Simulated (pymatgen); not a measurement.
# Ti₅As₃ in two crystal structures

Ti₅As₃ is shown here in two structures: orthorhombic Pnma with a = 9.821 Å, b = 7.736 Å and c = 6.745 Å, and hexagonal P6₃/mcm with a = 7.560 Å and c = 5.197 Å; both cells were computed by DFT. Both patterns are computed, not measured: kinematic X-ray intensities for Co Kα radiation (1.7903 Å) from 0° to 50°, with the atoms at rest and neutral spherical atoms. Lines under 2 % of the strongest are left out.

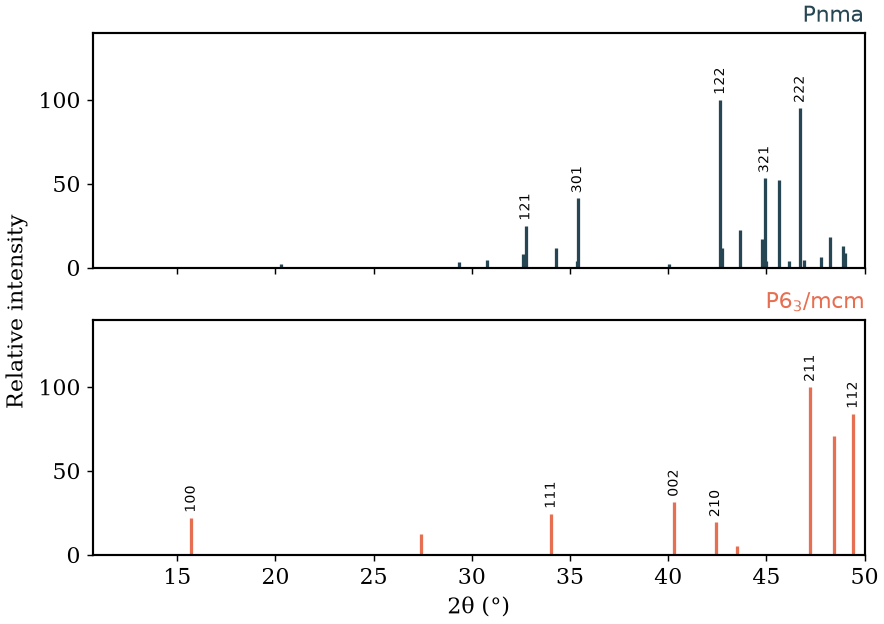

A line at 44.91° (53 %) points to Pnma: P6₃/mcm has none within 0.6° of it. Both take about 16.0 Å³ an atom, so the density would hardly tell them apart. The simulation doesn't tell which of the two is stable.

Run times and hardware (pymatgen, X-ray powder pattern, Ti5As3): 2 runs, 1.3 s each, on 1 thread of Arm Neoverse V2, shared host.
